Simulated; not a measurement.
## A series of single points on Mo12CO

System: Mo12CO (slab, 14 atoms in the cell).
Method: DFT PBE+D3(BJ), scalar-relativistic, plane waves, PAW, PAW set soft_1, no spin polarisation.

The 5 runs differ only in the geometry, by a shift of atoms along one path in a fixed cell. The shift s is measured from run 3: O13 moves along the Cartesian direction (−0.33, 0.94, 0.00), and C14 with it in fixed proportion. The structure derives from an entry of the Crystallography Open Database.

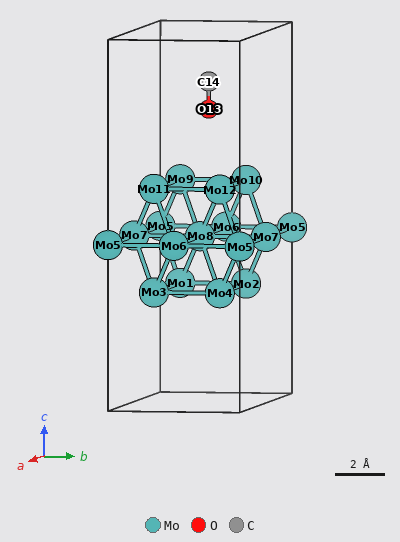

Figure 1. The structure of run 3 (ball-and-stick view of the cell of the calculation, with the vacuum cut short, seen slightly off an axis; atoms are numbered from 1 in the order of the input). An atom can appear more than once, as a periodic image.

### Input of run 3
```yaml
crystal:
  lattice:
    - [5.4217526921, 0.0, 0.0]
    - [-1.8072508974, 5.1116774593, 0.0]
    - [0.0, 0.0, 23.0631157589]
  atoms:
    - { symbol: Mo, position: [0.25, 0.25, 0.1734371037] }
    - { symbol: Mo, position: [0.25, 0.75, 0.1734371037] }
    - { symbol: Mo, position: [0.75, 0.25, 0.1734371037] }
    - { symbol: Mo, position: [0.75, 0.75, 0.1734371037] }
    - { symbol: Mo, position: [0.0, 0.0, 0.2669425932] }
    - { symbol: Mo, position: [0.0, 0.5, 0.2669425932] }
    - { symbol: Mo, position: [0.5, 0.0, 0.2669425932] }
    - { symbol: Mo, position: [0.5, 0.5, 0.2669425932] }
    - { symbol: Mo, position: [0.25, 0.25, 0.36045068] }
    - { symbol: Mo, position: [0.25, 0.75, 0.36045068] }
    - { symbol: Mo, position: [0.75, 0.25, 0.36045068] }
    - { symbol: Mo, position: [0.75, 0.75, 0.36045068] }
    - { symbol: O, position: [0.3333333333, 0.5, 0.4905285078] }
    - { symbol: C, position: [0.3333333333, 0.5, 0.5403916751] }
basis:
  ecutwfc: 420
kpoints:
  mp_grid: { grid: [5, 5, 1] }
hamiltonian:
  xc: pbe
  pseudopotentials: { kind: paw, paw: { folder: soft_1 } }
  dispersion: d3bj
scf:
  occupations: { method: gaussian, width: 0.1 }
output:
  forces: true
  eigenvalues: true
efield:
  axis: 3
  dipole_correction: true
  ramp_width: 0.04
```

Command:
```bash
dft run input.yaml --threads 4 --pin off --max-ram 12288MiB --backend cpu --events-out ev --progress --plain --runs-dir out
```

Run 4 differs from it as follows:
```diff
-    - { symbol: O, position: [0.3333333333, 0.5, 0.4905285078] }
-    - { symbol: C, position: [0.3333333333, 0.5, 0.5403916751] }
+    - { symbol: O, position: [0.3333333333, 0.5833333333, 0.4905285078] }
+    - { symbol: C, position: [0.3333333333, 0.5833333333, 0.5403916751] }
```

### Results, with one run withheld

| run | shift s of O13 (Å) | free energy per atom, from the lowest run given (meV) | force along the path (eV/Å) |
| --- | --- | --- | --- |
| 1 | −0.9036 | 0.00 | −0.041 |
| 2 | −0.4518 | 1.72 | −0.056 |
| 3 | 0.0000 | 2.98 | −0.015 |
| 4 | 0.4518 | ? | ? |
| 5 | 0.9036 | 0.75 | 0.056 |

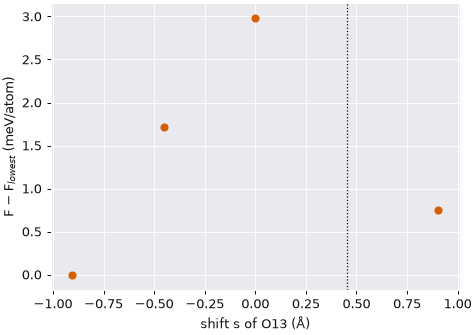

Figure 2. Free energy per atom of the runs given; the dotted line marks run 4.

What should run 4 give?

A quadratic polynomial in the coordinate, fitted to the 4 runs given, misses them by at most 0.25 meV per atom. With x = s + 0.1129, it reads F = 2.7034 + 1.1609 x − 3.0029 x² (meV per atom). At run 4 it gives 2.40 meV per atom, and the run itself gives 2.50. The slope of the fit gives a force −dF/ds of 0.031 eV/Å along the path (summed over the atoms that move), and the printed forces give 0.042 eV/Å. The fit has no minimum inside this range.

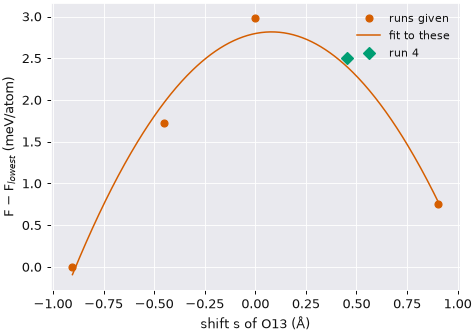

Figure 3. The fit and the withheld run.

### Output, shortened to warnings, some set-up lines, iterations and results (run 4)
```
Basis set: ecut = 420 eV, 12485 PW (Γ), exchange–correlation on 80×80×320 points (8 copies of the dense FFT grid, shifted against one another)
Symmetry: 1 space group operations
k-points: 13 of 25 (time reversal used)
Initial density: superposition of atomic densities (neutral atoms: chi_scale 0, normalization atom)
[...]
SCF iter   1: F=—  HF=-60294.876358 eV  |F-HF|=—  |Δ(HF+E_count)|=         —  Δρ=6.00e-2  dr2=4.81e1  ethr=3.10e-3  p=0.000 e·Å  D=7.47e-7 V/Å  ΔV_dip=-0.00 eV  …
SCF iter   2: F=—  HF=-60288.186314 eV  |F-HF|=—  |Δ(HF+E_count)|=    6.69e0  Δρ=5.09e-2  dr2=1.93e1  ethr=3.10e-3  p=0.241 e·Å  D=6.82e-2 V/Å  ΔV_dip=-1.57 eV  …
SCF iter   3: F=—  HF=-60286.932348 eV  |F-HF|=—  |Δ(HF+E_count)|=    1.25e0  Δρ=3.58e-2  dr2=8.33e0  ethr=3.10e-3  p=-0.207 e·Å  D=-5.85e-2 V/Å  ΔV_dip=1.35 eV  …
SCF iter   4: F=—  HF=-60285.026413 eV  |F-HF|=—  |Δ(HF+E_count)|=    1.91e0  Δρ=5.48e-3  dr2=3.09e-1  ethr=3.10e-3  p=0.000 e·Å  D=1.32e-4 V/Å  ΔV_dip=-0.00 eV  …
SCF iter   5: F=—  HF=-60285.007208 eV  |F-HF|=—  |Δ(HF+E_count)|=   1.92e-2  Δρ=1.77e-3  dr2=1.46e-2  ethr=1.73e-4  p=0.027 e·Å  D=7.73e-3 V/Å  ΔV_dip=-0.18 eV  …
SCF iter   6: F=—  HF=-60285.013665 eV  |F-HF|=—  |Δ(HF+E_count)|=   6.46e-3  Δρ=6.13e-4  dr2=2.26e-3  ethr=8.21e-6  p=0.033 e·Å  D=9.37e-3 V/Å  ΔV_dip=-0.22 eV  …
SCF iter   7: F=—  HF=-60285.014869 eV  |F-HF|=—  |Δ(HF+E_count)|=   1.20e-3  Δρ=1.90e-4  dr2=4.51e-4  ethr=1.27e-6  p=0.028 e·Å  D=8.05e-3 V/Å  ΔV_dip=-0.19 eV  …
SCF iter   8: F=—  HF=-60285.014894 eV  |F-HF|=—  |Δ(HF+E_count)|=   2.48e-5  Δρ=6.25e-5  dr2=5.40e-5  ethr=2.53e-7  p=0.029 e·Å  D=8.21e-3 V/Å  ΔV_dip=-0.19 eV  …
SCF iter   9: F=—  HF=-60285.015066 eV  |F-HF|=—  |Δ(HF+E_count)|=   1.72e-4  Δρ=2.50e-5  dr2=8.85e-6  ethr=3.03e-8  p=0.029 e·Å  D=8.32e-3 V/Å  ΔV_dip=-0.19 eV  …
SCF iter  10: F=—  HF=-60285.015069 eV  |F-HF|=—  |Δ(HF+E_count)|=   2.78e-6  Δρ=9.53e-6  dr2=1.25e-6  ethr=4.97e-9  p=0.029 e·Å  D=8.29e-3 V/Å  ΔV_dip=-0.19 eV  …
SCF iter  11: F=-60285.015069 eV  HF=-60285.015069 eV  |F-HF|=7.60e-8  |Δ(HF+E_count)|=   6.95e-7  Δρ=2.80e-6  dr2=6.20e-8  ethr=5.62e-11  p=0.029 e·Å  D=8.30e-3 V/Å  …
SCF 1 converged in 11 iterations: F = -60285.015069 eV  dr2 = 6.20e-8
SCF converged after 11 iterations
Free energy (F): -60285.015069 eV
Harris-Foulkes:  -60285.015069 eV  (|F-HF|=7.60e-8)
Internal energy: -60284.964178 eV  (E = F + TS)
E sigma→0 (E₀):  -60284.989624 eV
Entropy (-TS):   -0.050891 eV (-3.635 meV/atom)
Fermi energy:    3.324392 eV
Dipole field:    D = 0.008318 V/Å  (p = 0.029382 e·Å, saw-weighted, corrected)
Work function:   Φ+ = 4.5853 eV   Φ− = 4.7771 eV
Levels:          The Fermi level and band energies are counted from a zero that moves with the ramp; work functions are not
--- Per-component energies (eV) ---
  E_band       = -3683.276985
  E_kinetic    = 5302.846465
  E_local      = -196376.013571  (includes V_loc(G=0)·N_el)
  E_nonlocal   = 1868.568974
  E_hartree    = 95128.634534
  E_xc         = -2218.980806
  E_vxc        = -2765.927800  (∫ρ·V_xc dr)
  E_paw        = -38807.190853  (= ΣΔE_a)
  E_vpaw       = -1972.545658  (= ΣTr[D̂ρ^β])
  E_aug_tail   = 0.001378  (compensation charges beyond the density's cutoff)
  E_efield     = 0.000122  (sawtooth field / dipole correction)
  E_vefield    = 2.605346  (∫n·V_field dr)
  E_ewald      = 74823.090030
  E_disp       = -5.920451  (pairwise vdW)
  E_smearing   = -0.050891  (= −TS)
  E_closure    = 0.000000  (closes the sum)
  Σ components = -60285.015069   (vs F -60285.015069, Δ=0.00e0)
--- Forces (eV/Å), atoms counted from 1 ---
  atom   1  Mo    -0.00707860     0.02423167    -0.01989991
  atom   2  Mo     0.01895972    -0.01794693    -0.00548987
  atom   3  Mo     0.01234364    -0.00274749    -0.00466405
  atom   4  Mo    -0.02118834    -0.00614396    -0.02018226
  atom   5  Mo     0.01910656    -0.01840571     0.10688813
  atom   6  Mo    -0.01929958    -0.01090792    -0.00635171
  atom   7  Mo     0.00156001     0.02507105     0.02593731
  atom   8  Mo     0.00807598    -0.00093201    -0.02271468
  atom   9  Mo     0.01644219    -0.05315776    -0.09910941
  atom  10  Mo    -0.02105959     0.01594048     0.01369982
  atom  11  Mo    -0.01243305     0.00015871    -0.05619111
  atom  12  Mo     0.04370656     0.01400800    -0.10630110
  atom  13  O     -0.05092096     0.04030365     1.55642950
  atom  14  C      0.01178678    -0.00947215    -1.36204054
  max |Σ_I F_I| component: 1.01e-5 eV/Å
```

Cost: 5 timed runs behind this (PBE+D3(BJ) single point; inputs of 14 atoms) needed 38 to 55 s of wall time each (median 54 s), on 4 threads of Arm Neoverse N1. The hosts were shared, so the times are rough. The program was a development build.
